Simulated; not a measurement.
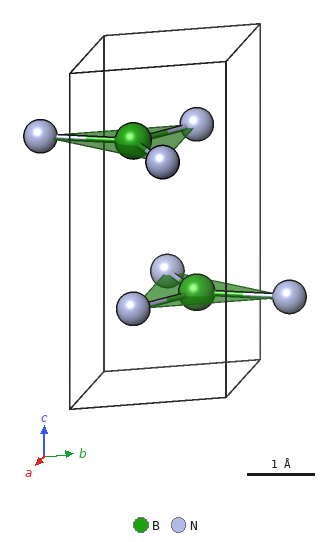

The starting structure (polyhedral view of the cell of the calculation, seen slightly off an axis; polyhedra are completed across the faces of the cell).

Geometry relaxation of BN

BN (P6₃/mmc, 4 atoms in the cell), computed with DFT LDA, scalar-relativistic, plane waves, PAW, no spin polarisation.

The structure derives from an entry of the Crystallography Open Database. It belongs to a series of runs on one base structure; here: relaxed again at 22 GPa on a finer mesh.

## The input
```yaml
crystal:
  lattice:
    - [2.4575131255, 0.0, 0.0]
    - [-1.2287565627, 2.1282687968, 0.0]
    - [0.0, 0.0, 5.1709941107]
  atoms:
    - { symbol: B, position: [0.3333333333, 0.6666666667, 0.25] }
    - { symbol: B, position: [0.6666666667, 0.3333333333, 0.75] }
    - { symbol: "N", position: [0.3333333333, 0.6666666667, 0.75] }
    - { symbol: "N", position: [0.6666666667, 0.3333333333, 0.25] }
basis:
  ecutwfc: 420
kpoints:
  mp_grid: { grid: [12, 12, 6] }
hamiltonian:
  xc: lda
scf:
  occupations: { method: fixed }
output:
  forces: true
  stress: true
  eigenvalues: true
relax:
  adjacent_minimum: "off"
  f_tol: 0.001
  max_steps: 60
  cell: { stress_tol: 0.02, p_target: 22.0 }
```

Machine: 1 thread of Intel Xeon (Sapphire Rapids), 32 GiB of memory available, shared host.

Run as:
```bash
dft run input.yaml --threads 1 --pin off --max-ram 3072MiB --backend cpu --events-out ev --progress --plain --runs-dir out
```

## Log
```
Engine: dft, x86_64-unknown-linux-gnu
Pseudopotentials: kind: paw
Pseudopotential: B, paw, valence charge 3, recommended cutoff 420 eV (normal), B.paw
Pseudopotential: N, paw, valence charge 5, recommended cutoff 420 eV (normal), N.paw
Functional definition: SPW92
  exchange = slater_x
  correlation = pw_c
Crystal: 4 atoms, lattice volume = 27.046 Å³
Basis set: ecut = 420 eV, 503 PW (Γ)
Bands: 12, of which v1, the nominal top of the filled ones, is band 8 counted from 1 (7 counted from 0)
Symmetry: 24 space group operations
Space group: P63/mmc (ITA 194), of the structure as read, at distance tolerance 3.0e-5 Å
k-points: 76 of 864
Non-local potential: B, projectors of the file, l = 0: 2, l = 1: 2, l = 2: 1
Non-local potential: N, projectors of the file, l = 0: 2, l = 1: 2, l = 2: 1
PAW form: soft (Blöchl's): semilocal exchange-correlation on the pseudo side does not see the compensation charge
PAW frozen core: B, regenerated for the run's functional, and the local potential with it (the file was generated under x = pbe(κ = 0.804, μ = 0.2195149727645171), c = pbe(β = 0.06672455060314922))
PAW frozen core: N, regenerated for the run's functional, and the local potential with it (the file was generated under x = pbe(κ = 0.804, μ = 0.2195149727645171), c = pbe(β = 0.06672455060314922))
PAW one-centre angular grid: B, 110 points (default); XC on 64 Gauss nodes
PAW one-centre angular grid: N, 110 points (default); XC on 64 Gauss nodes
Initial density: superposition of atomic densities (neutral atoms: chi_scale 0, normalization atom), corrected by the library's trained network
Initial wavefunctions: pseudopotential atomic-orbital guess
Functional: x = slater, c = lda
SCF iter   1: F=—  HF=-1052.322884 eV  |F-HF|=—  |Δ(HF+E_count)|=         —  Δρ=6.17e-3  dr2=6.86e-3  ethr=1.77e-3  ⟨swp⟩=4.9  Hψ=4455  notcnv=0  defer=102
preconditioner: auto → none  [insulator: Δε(μ)=3.664 eV  Ē_g=16.743 eV  n_scr=4 (ndim 8)  ℏωp=28.6 eV  f_vac=0.000  ε∞_Penn≈3.9]
SCF iter   2: F=—  HF=-1052.321396 eV  |F-HF|=—  |Δ(HF+E_count)|=   1.49e-3  Δρ=2.60e-3  dr2=6.70e-4  ethr=4.29e-5  ⟨swp⟩=2.9  Hψ=2196  notcnv=0  defer=149
SCF iter   3: F=—  HF=-1052.321219 eV  |F-HF|=—  |Δ(HF+E_count)|=   1.77e-4  Δρ=1.11e-3  dr2=1.37e-4  ethr=4.19e-6  ⟨swp⟩=2.1  Hψ=1509  notcnv=0  defer=129
SCF iter   4: F=—  HF=-1052.321192 eV  |F-HF|=—  |Δ(HF+E_count)|=   2.75e-5  Δρ=6.07e-5  dr2=4.57e-7  ethr=8.54e-7  ⟨swp⟩=1.9  Hψ=1343  notcnv=0  defer=9
SCF iter   5: F=—  HF=-1052.321192 eV  |F-HF|=—  |Δ(HF+E_count)|=   8.70e-8  Δρ=8.25e-6  dr2=1.15e-8  ethr=2.85e-9  ⟨swp⟩=2.4  Hψ=1528  notcnv=0
SCF iter   6: F=-1052.321192 eV  HF=-1052.321192 eV  |F-HF|=1.23e-11  |Δ(HF+E_count)|=   3.63e-9  Δρ=1.30e-6  dr2=1.28e-10  ethr=7.21e-11  ⟨swp⟩=3.1  Hψ=4226  notcnv=0
SCF 1 converged in 6 iterations: F = -1052.321192 eV  dr2 = 1.28e-10
  greatest PAW one-centre occupation: 0.799 electrons in one spin orbital (limit 2), on the N atom at site 3 (counted from 0), in its partial waves of l = 0
relax step   1: F+E_penalty+E_count = -1052.32119194 eV  Δ(F+E_penalty+E_count) = +0.000e0 eV  max|allowed force component| = 8.893e-16 eV/Å  Δτ_max = 0.0000 Å  P = +22.000 GPa  Ω = 27.046 Å³  (6 SCF iters, dr2 threshold 1.00e-7 eV, accepted)
Initial density: handed on by an earlier stage of this run
Initial wavefunctions: pseudopotential atomic-orbital guess (no wavefunctions were taken with the density)
iter 1 solved again at ethr=8.58e-8 eV; its pass at ethr=3.10e-3 eV (dr2=1.37e-5 eV) is discarded
SCF iter   1: F=—  HF=-1052.321192 eV  |F-HF|=—  |Δ(HF+E_count)|=         —  Δρ=1.51e-6  dr2=1.91e-10  ethr=8.58e-8  ⟨swp⟩=3.0  Hψ=6835  notcnv=0  defer=141
eigensolver tolerance schedule: the retry pair's looser diagonalisation over-reported the residual by 71728.30 of it (diagonalisation noise at an unbounded share of the residual, at the tolerance the schedule requests for it); recorded, not acted on — ethr = c·dr2/N_el stays at c = 1.0e-1
preconditioner: auto → none  [insulator: Δε(μ)=3.721 eV  Ē_g=16.764 eV  n_scr=4 (ndim 8)  ℏωp=28.6 eV  f_vac=0.000  ε∞_Penn≈3.9]
SCF iter   2: F=—  HF=-1052.321192 eV  |F-HF|=—  |Δ(HF+E_count)|=   3.12e-7  Δρ=5.76e-7  dr2=2.12e-11  ethr=1.20e-12  ⟨swp⟩=3.0  Hψ=1973  notcnv=0  defer=75
SCF iter   3: F=-1052.321192 eV  HF=-1052.321192 eV  |F-HF|=6.82e-13  |Δ(HF+E_count)|=  6.82e-13  Δρ=1.84e-7  dr2=3.25e-12  ethr=1.00e-12  ⟨swp⟩=7.1  Hψ=4896  notcnv=0
SCF 2 converged in 3 iterations: F = -1052.321192 eV  dr2 = 3.25e-12
relax step   2: F+E_penalty+E_count = -1052.32119194 eV  Δ(F+E_penalty+E_count) = -3.865e-12 eV  max|allowed force component| = 9.448e-16 eV/Å  Δτ_max = 0.0000 Å  P = +22.000 GPa  Ω = 27.046 Å³  stress off target by 7.82e-4 GPa  SCF on the basis re-selected at this cell (its energy is not comparable with the rows above)  (3 SCF iters)
basis re-selected at this cell: Δ(F+E_penalty+E_count) = -3.865e-12 eV, ΔP = -0.000 GPa vs the last step (what re-selecting the basis moved, of the pressure what is left beyond the Pulay correction that the steps carried, after the strain that the cell walked since its last selection, with what the two solves' SCF thresholds leave and, on support functions, any second-order correction that the steps lacked; it is no measure of the basis error at this ecutwfc). This SCF's stress stands 7.82e-4 GPa from its target on what of the cell is left free (relax.cell.stress_tol is 2.00e-2 GPa) and its largest allowed force component is 9.45e-16 eV/Å (relax.f_tol is 1.00e-3 eV/Å): within both
SCF converged after 3 iterations
Free energy (F): -1052.321192 eV
Harris-Foulkes:  -1052.321192 eV  (|F-HF|=6.82e-13)
Internal energy: -1052.321192 eV  (E = F + TS)
E sigma→0 (E₀):  -1052.321192 eV
Fermi energy:    8.300456 eV
--- Per-component energies (eV) ---
  E_band       = 10.957897
  E_kinetic    = 374.943431
  E_local      = -488.222736  (includes V_loc(G=0)·N_el)
  E_nonlocal   = 121.403018
  E_hartree    = 141.716955
  E_xc         = -185.012767
  E_vxc        = -230.857325  (∫ρ·V_xc dr)
  E_paw        = -384.420746  (= ΣΔE_a)
  E_vpaw       = -49.742572  (= ΣTr[D̂ρ^β])
  E_aug_tail   = 0.000190  (compensation charges beyond the density's cutoff)
  E_ewald      = -632.980295
  E_core_change = 0.251757  (= ΣΔE_core)
  E_smearing   = -0.000000  (= −TS)
  E_closure    = 0.000000  (closes the sum)
  Σ components = -1052.321192   (vs F -1052.321192, Δ=0.00e0)
--- Forces (eV/Å), atoms counted from 1 ---
  atom   1  B      0.00000000    -0.00000000     0.00000000
  atom   2  B     -0.00000000     0.00000000     0.00000000
  atom   3  N     -0.00000000     0.00000000     0.00000000
  atom   4  N      0.00000000    -0.00000000     0.00000000
  max |Σ_I F_I| component: 6.94e-17 eV/Å
--- Stress (GPa, compression-positive) ---
       22.000080      -0.000000       0.000000
        0.000000      22.000080       0.000000
        0.000000       0.000000      21.999218
  P = ⅓ Tr σ = 21.9998 GPa (219.998 kbar)
--- Band table (eV; the first three rows and the last of 76) ---
  k-point 0: bands = ["-10.6802", "-9.1033", "-0.2580", "5.8531", "6.5228", "6.5228", "6.8405", "6.8405", "15.8526", "19.5020", "19.5020", "20.2138"]
  k-point 1: bands = ["-10.5977", "-9.2433", "0.0890", "5.2765", "6.5436", "6.5436", "6.8186", "6.8186", "16.4809", "19.5434", "19.5434", "20.1598"]
  k-point 2: bands = ["-10.3601", "-9.5904", "1.0418", "3.9358", "6.5998", "6.5998", "6.7589", "6.7589", "17.9042", "19.6619", "19.6619", "20.0174"]
  k-point 75: bands = ["-5.9789", "-5.9789", "-0.4123", "-0.4123", "0.6359", "0.6359", "7.9365", "7.9365", "12.5077", "12.5077", "19.9611", "19.9611"]
--- Relaxed structure (1 steps of the walk, 1 accepted, 1 SCFs on fresh bases) ---
  F+E_penalty+E_count = -1052.32119194 eV   max|allowed force component| = 9.448e-16 eV/Å   (the final SCF, on the basis selected at the relaxed cell)
  cell:  # Å, volume = 27.0456 Å³
    - [2.457513125490361, -2.8867369492331296e-11, 0.0]
    - [-1.2287565627201804, 2.1282687968227814, 0.0]
    - [0.0, 0.0, 5.1709941107]
  atoms:
    - { symbol: B, position: [0.3333333333333333, 0.6666666666666666, 0.24999999999999994] }
    - { symbol: B, position: [0.6666666666666666, 0.3333333333333333, 0.7499999999999998] }
    - { symbol: N, position: [0.3333333333333333, 0.6666666666666666, 0.7499999999999998] }
    - { symbol: N, position: [0.6666666666666666, 0.3333333333333333, 0.24999999999999994] }
```

## Trajectory as extended XYZ (Å, eV, eV/Å), 2 frames, from step=1 to step=2
```
4
Lattice="2.4575 0.0000 0.0000 -1.2288 2.1283 0.0000 0.0000 0.0000 5.1710" Properties=species:S:1:pos:R:3:forces:R:3 step=1 energy=-1052.32119 pressure_GPa=22.00
B     0.0000    1.4188    1.2927    0.0000   0.0000   0.0000
B     1.2288    0.7094    3.8782    0.0000   0.0000   0.0000
N     0.0000    1.4188    3.8782    0.0000   0.0000   0.0000
N     1.2288    0.7094    1.2927    0.0000   0.0000   0.0000
4
Lattice="2.4575 0.0000 0.0000 -1.2288 2.1283 0.0000 0.0000 0.0000 5.1710" Properties=species:S:1:pos:R:3:forces:R:3 step=2 energy=-1052.32119 pressure_GPa=22.00
B     0.0000    1.4188    1.2927    0.0000   0.0000   0.0000
B     1.2288    0.7094    3.8782    0.0000   0.0000   0.0000
N     0.0000    1.4188    3.8782    0.0000   0.0000   0.0000
N     1.2288    0.7094    1.2927    0.0000   0.0000   0.0000
```

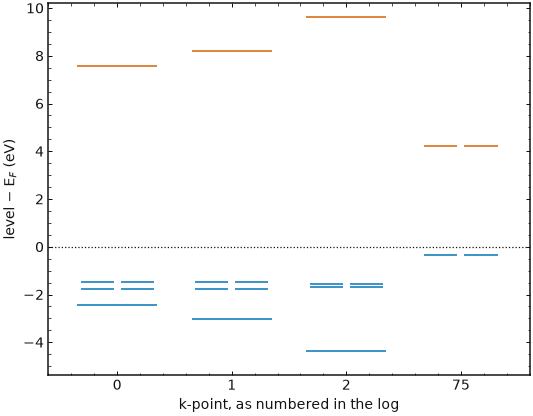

Kohn–Sham levels near the Fermi level (dotted) at the few k-points that the log prints; levels within 0.02 eV of each other stand side by side. Among these points the highest filled and lowest empty levels are 4.57 eV apart; the gap on the full mesh, 3.72 eV, has an edge at a point that isn't printed.

## Results in brief

| quantity | value |
| --- | --- |
| outcome | converged |
| space group (tolerance 0.01 Å) | P6₃/mmc (194) |
| electrons treated | 16 |
| free energy | −1052.3212 eV |
| Fermi energy | 8.300 eV |
| gap on the k-point mesh | 3.72 eV |
| pressure | 22.00 GPa |
| final volume | 27.05 Å³ |
| largest force (length of the vector) at the end | under 0.001 eV/Å |
| final cell | a = 2.458 Å, b = 2.458 Å, c = 5.171 Å, α = 90.00°, β = 90.00°, γ = 120.00° |
| wall time | 3 s |
| peak memory | 0.36 GiB |

## Remarks

The cell was relaxed to the target pressure of the input; what is minimised is then the enthalpy E + pV.
